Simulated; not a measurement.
# Cu: single-point calculation

- system: Cu (slab, 3 atoms in the cell)
- method: DFT, PBE, plane waves, PAW, PAW set soft_1, no spin polarisation

The structure derives from an entry of the Crystallography Open Database. Figures and captions count atoms from 1; the log counts them from 0 in places.

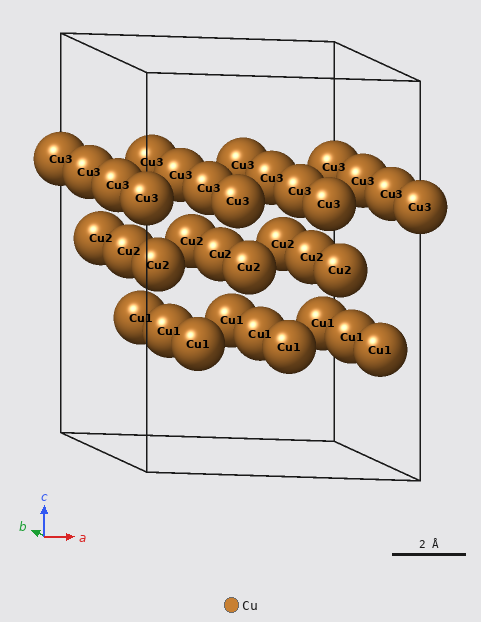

*The input geometry (spheres-only view of the 3 × 3 repeat of the cell, with the vacuum cut short, seen slightly off an axis; atoms are numbered from 1 in the order of the input).*

The input
```yaml
crystal:
  lattice:
    - [2.5659772347, 0.0, 0.0]
    - [-1.2829886174, 2.2222014708, 0.0]
    - [0.0, 0.0, 18.1902232778]
  atoms:
    - { symbol: Cu, position: [0.6666666667, 0.3333333333, 0.3848221043] }
    - { symbol: Cu, position: [0.3333333333, 0.6666666667, 0.4981075159] }
    - { symbol: Cu, position: [0.0, 0.0, 0.6114037058] }
basis:
  ecutwfc: 420
kpoints:
  mp_grid: { grid: [12, 12, 1] }
hamiltonian:
  xc: pbe
  pseudopotentials: { kind: paw, paw: { folder: soft_1 } }
scf:
  occupations: { method: gaussian, width: 0.1 }
  convergence: { dr2_threshold: 1.0e-05 }
  algorithm: direct_min
  mixing: { algorithm: anderson, beta: 0.05 }
output:
  forces: true
  eigenvalues: true
efield:
  axis: 3
  dipole_correction: true
  ramp_width: 0.04
```

Run on 4 threads of Intel Xeon (Sapphire Rapids), 32 GiB of memory available, shared host.

Run as:
```bash
dft run input.yaml --threads 4 --pin off --max-ram 12288MiB --backend cpu --events-out ev --progress --plain --runs-dir out
```

What the program printed
```
Warning: scf.convergence.dr2_threshold = 1e-5 eV is looser than this run's default, which is 1e-7 eV or tighter. The error in the forces grows as the threshold's square root, so leave the key out unless less accurate forces are enough
Engine: dft, x86_64-unknown-linux-gnu
Pseudopotentials: kind: paw
Pseudopotential: Cu, paw, valence charge 19, recommended cutoff 420 eV (normal), [file]
Functional definition: PBE
  parameter kappa = 0.804
  parameter beta = 0.06672455060314922
  exchange = pbe_x(kappa = kappa, mu = beta*pi^2/3)
  correlation = pbe_c(beta = beta)
Crystal: 3 atoms, lattice volume = 103.723 Å³
Basis set: ecut = 420 eV, 2071 PW (Γ), exchange–correlation on 36×36×250 points (8 copies of the dense FFT grid, shifted against one another)
Bands: 35, of which v1, the nominal top of the filled ones, is band 29 counted from 1 (28 counted from 0)
Symmetry: 6 space group operations
Space group: P3m1 (ITA 156), of the structure as read, at distance tolerance 4.7e-5 Å
k-points: 19 of 144 (time reversal used)
Non-local potential: Cu, projectors of the file, l = 0: 3, l = 1: 2, l = 2: 3, l = 3: 1
PAW form: soft (Blöchl's): semilocal exchange-correlation on the pseudo side does not see the compensation charge
PAW one-centre angular grid: Cu, 590 points (default); XC on 64 Gauss nodes
Initial density: superposition of atomic densities (neutral atoms: chi_scale 0, normalization atom)
Initial wavefunctions: pseudopotential atomic-orbital guess
Functional: x = pbe(κ = 0.804, μ = 0.2195149727645171), c = pbe(β = 0.06672455060314922)
iter 1 solved again at ethr=2.51e-2 eV; its pass at ethr=1.00e-1 eV (dr2=1.43e1 eV) is discarded
SCF iter   1: F=—  HF=-19876.984823 eV  |F-HF|=—  |Δ(HF+E_count)|=         —  Δρ=1.50e-1  dr2=1.42e1  ethr=2.51e-2  p=0.000 e·Å  D=5.03e-5 V/Å  ΔV_dip=-0.00 eV  dr2_dipole=1.02e-7  V_vac-E_F(+/−)=4.37/4.38 eV  ⟨swp⟩=2.4  Hψ=3309  notcnv=0
efield: sawtooth ramp at fractional position 0.9781 (placed from the atoms, in the widest stretch of the axis that holds none; the zero of the levels goes with the place), width 0.0400; the density the first Hamiltonian is built on has a dipole p = 0.000 e·Å; the dipole correction subtracts the counter field D = 5.03e-5 V/Å, which shifts the + side's vacuum level by -0.00 eV against the − side's; the planar-averaged density in the ramp window peaks in size at 6.3e-5 e/Å³
preconditioner: auto → LDOS  [metal: Δε(μ)=0.043 eV  Ē_g=7.701 eV  σ=0.100 eV  W_gap=0.24  n_scr=14 (ndim 8)  ℏωp=20.9 eV  f_vac=0.601  D(μ)=1.64/eV (n_scr^D=8)  β=0.05 kept]
SCF iter   2: F=—  HF=-19876.310037 eV  |F-HF|=—  |Δ(HF+E_count)|=   6.75e-1  Δρ=1.01e-1  dr2=6.03e0  ethr=2.50e-2  p=0.020 e·Å  D=3.57e-2 V/Å  ΔV_dip=-0.65 eV  dr2_dipole=1.41e-1  V_vac-E_F(+/−)=5.06/5.71 eV  ⟨swp⟩=3.4  Hψ=1676  notcnv=0
SCF iter   3: F=—  HF=-19874.855299 eV  |F-HF|=—  |Δ(HF+E_count)|=    1.45e0  Δρ=4.68e-2  dr2=3.57e0  ethr=1.06e-2  p=-0.022 e·Å  D=-3.86e-2 V/Å  ΔV_dip=0.70 eV  dr2_dipole=2.72e-1  V_vac-E_F(+/−)=4.71/4.00 eV  ⟨swp⟩=4.5  Hψ=1489  notcnv=0  defer=3
iter 4 solved again at ethr=1.82e-4 eV; its pass at ethr=6.26e-3 eV (dr2=1.04e-1 eV) is discarded
SCF iter   4: F=—  HF=-19874.585386 eV  |F-HF|=—  |Δ(HF+E_count)|=   2.70e-1  Δρ=1.07e-2  dr2=1.02e-1  ethr=1.82e-4  p=0.001 e·Å  D=1.74e-3 V/Å  ΔV_dip=-0.03 eV  dr2_dipole=4.82e-3  V_vac-E_F(+/−)=4.59/4.63 eV  ⟨swp⟩=3.3  Hψ=2763  notcnv=0  defer=10
SCF iter   5: F=—  HF=-19874.573051 eV  |F-HF|=—  |Δ(HF+E_count)|=   1.23e-2  Δρ=3.22e-3  dr2=1.04e-2  ethr=1.79e-4  p=-0.001 e·Å  D=-1.71e-3 V/Å  ΔV_dip=0.03 eV  dr2_dipole=4.19e-4  V_vac-E_F(+/−)=4.73/4.70 eV  ⟨swp⟩=3.1  Hψ=1346  notcnv=0  defer=4
SCF iter   6: F=—  HF=-19874.571909 eV  |F-HF|=—  |Δ(HF+E_count)|=   1.14e-3  Δρ=2.25e-4  dr2=4.92e-5  ethr=1.82e-5  p=0.000 e·Å  D=5.11e-5 V/Å  ΔV_dip=-0.00 eV  dr2_dipole=6.26e-6  V_vac-E_F(+/−)=4.74/4.74 eV  ⟨swp⟩=2.1  Hψ=1224  notcnv=0  defer=2
SCF iter   7: F=-19874.571905 eV  HF=-19874.571906 eV  |F-HF|=3.96e-7  |Δ(HF+E_count)|=   3.53e-6  Δρ=3.10e-5  dr2=4.36e-7  ethr=8.63e-8  p=0.000 e·Å  D=1.72e-5 V/Å  ΔV_dip=-0.00 eV  dr2_dipole=2.40e-9  V_vac-E_F(+/−)=4.73/4.74 eV  ⟨swp⟩=3.0  Hψ=1277  notcnv=0  defer=1
WARN: efield: at this solve's end the planar-averaged density reaches 6.13e-5 e/Å³ inside the ramp window [0.9231, 0.0731] (bound 1e-5 e/Å³), and -6.04e-5 e/Å³ on another of its planes; by the running means of the window's planes the mean density over a ramp is at most 1.29e-5 e/Å³, which is held to the bound (the quickstart, § The vacuum guard, A window that rings); the window's nearer edge stands 5.67 Å from this solve's nearest atom along the axis. Its work functions, free energy, forces, stress, dipole, levels and responses can be off, and this figure does not tell by how much. A short vacuum, a low `basis.ecutwfc` or `basis.ecutrho_ratio` and negative occupations (`scf.occupations.method`) can put density there. See the manual's quickstart, § The vacuum guard
SCF 1 converged in 7 iterations: F = -19874.571905 eV  dr2 = 4.36e-7
  Residual-converged pass: ⟨swp⟩=3.7  Hψ=1756  notcnv=0  max |occ|·‖R‖ = 6.5e-5 eV (tolerance 6.7e-5 eV)  dr2=3.11e-7  dr2_onsite=2.26e-7  max |Δocc| = 2.8e-8
  greatest PAW one-centre occupation: 1.000 electrons in one spin orbital (limit 2), on the Cu atom at site 0 (counted from 0), in its partial waves of l = 0
SCF converged after 7 iterations
Stability not checked: this state was not tested for a lower state beside it, because a direct minimisation reached the state, and no test of it is asked (direct_minimisation; see scf.lower_state_search)
Free energy (F): -19874.571905 eV
Harris-Foulkes:  -19874.571906 eV  (|F-HF|=3.96e-7)
Internal energy: -19874.553334 eV  (E = F + TS)
E sigma→0 (E₀):  -19874.562620 eV
Entropy (-TS):   -0.018571 eV (-6.190 meV/atom)
Fermi energy:    2.512408 eV
Dipole field:    D = -0.000079 V/Å  (p = -0.000046 e·Å, saw-weighted, corrected)
Work function:   Φ+ = 4.7357 eV   Φ− = 4.7341 eV
Levels:          The Fermi level and band energies are counted from a zero that moves with the ramp; work functions are not
Vacuum region:   at the solve's end the planar-averaged density reaches 6.13e-5 e/Å³ inside the ramp window [0.9231, 0.0731] (bound 1e-5 e/Å³), and -6.04e-5 e/Å³ on another of its planes; by the running means of the window's planes the mean density over a ramp is at most 1.29e-5 e/Å³, which is held to the bound (the quickstart, § The vacuum guard, A window that rings)
--- Per-component energies (eV) ---
  E_band       = -1876.518749
  E_kinetic    = 783.536502
  E_local      = -84747.046797  (includes V_loc(G=0)·N_el)
  E_nonlocal   = 2675.938266
  E_hartree    = 40954.514013
  E_xc         = -204.552451
  E_vxc        = -263.903289  (∫ρ·V_xc dr)
  E_paw        = -5450.269177  (= ΣΔE_a)
  E_vpaw       = -2234.156414  (= ΣTr[D̂ρ^β])
  E_aug_tail   = 0.002849  (compensation charges beyond the density's cutoff)
  E_efield     = 0.000000  (sawtooth field / dipole correction)
  E_vefield    = -0.000000  (∫n·V_field dr)
  E_ewald      = 26113.323461
  E_smearing   = -0.018571  (= −TS)
  E_closure    = 0.000000  (closes the sum)
  Σ components = -19874.571905   (vs F -19874.571905, Δ=0.00e0)
--- Forces (eV/Å), atoms counted from 1 ---
  atom   1  Cu    -0.00000000     0.00000000    -0.00837894
  atom   2  Cu     0.00000000    -0.00000000     0.00067017
  atom   3  Cu     0.00000000     0.00000000     0.00760443
  max |Σ_I F_I| component: 1.04e-4 eV/Å
--- Band table (eV; the first three rows and the last of 19) ---
  k-point 0: bands = ["-110.0278", "-109.7415", "-109.7414", "-67.4058", "-67.3621", "-67.3621", "-67.0898", "-67.0898", "-67.0897", "-67.0897", "-67.0888", "-67.0835", "-6.1150", "-4.0887", "-2.5967", "-0.4082", "-0.4082", "-0.3895", "-0.3189", "-0.1844", "-0.1844", "-0.0354", "-0.0354", "0.4589", "0.4589", "0.7532", "0.7532", "0.9909", "0.9909", "1.0409", "2.4999", "6.6745", "7.3316", "8.0293", "10.2376"]
  k-point 1: bands = ["-110.0272", "-109.7409", "-109.7408", "-67.4049", "-67.3675", "-67.3635", "-67.0950", "-67.0949", "-67.0912", "-67.0910", "-67.0881", "-67.0832", "-5.8968", "-3.8840", "-2.4340", "-0.5351", "-0.4040", "-0.3813", "-0.3347", "-0.1460", "-0.1354", "-0.0652", "0.0406", "0.3959", "0.4414", "0.5263", "0.7515", "0.7622", "0.9927", "1.4411", "2.9996", "6.8674", "7.5494", "8.2156", "10.4464"]
  k-point 2: bands = ["-110.0255", "-109.7393", "-109.7392", "-67.4027", "-67.3821", "-67.3671", "-67.1092", "-67.1089", "-67.0948", "-67.0946", "-67.0861", "-67.0824", "-5.2608", "-3.3100", "-2.0064", "-0.7562", "-0.6031", "-0.4128", "-0.2080", "-0.1433", "-0.0859", "-0.0311", "0.1761", "0.2532", "0.3378", "0.4510", "0.7027", "0.7382", "0.9984", "2.0694", "4.0702", "7.4452", "8.2009", "8.7811", "11.0714"]
  k-point 18: bands = ["-110.0177", "-109.7316", "-109.7316", "-67.4182", "-67.4181", "-67.3922", "-67.1448", "-67.1445", "-67.1444", "-67.1426", "-67.0777", "-67.0777", "-1.3289", "-1.2815", "-1.2812", "-1.1103", "-1.1101", "-0.4553", "-0.1750", "-0.1750", "-0.1424", "-0.1182", "0.4382", "0.4384", "0.8648", "0.8649", "0.9198", "6.1769", "6.1769", "6.5784", "7.2583", "8.6084", "8.6085", "10.5865", "10.5866"]
```

Results in brief

```json
{"quantity": "outcome", "value": "converged"}
{"quantity": "electrons treated", "value": "57"}
{"quantity": "free energy", "value": "−19874.5719 eV"}
{"quantity": "Fermi energy", "value": "2.512 eV"}
{"quantity": "gap on the k-point mesh", "value": "none (metallic)"}
{"quantity": "largest force (length of the vector)", "value": "0.008 eV/Å"}
{"quantity": "wall time", "value": "3.9 s (CPU time 14 s)"}
{"quantity": "peak memory", "value": "0.47 GiB"}
```

Settings chosen away from the usual ones: scf.convergence.dr2_threshold set to 1e-05; scf.algorithm set to direct_min; scf.mixing.algorithm set to anderson; scf.mixing.beta set to 0.05. These settings are looser than, or depart from, a standard set-up, so the numbers are not reference values for this system. Warnings of the run: the SCF threshold is loose for the printed forces; the density in the vacuum is higher than it should be, so vacuum levels may be off.
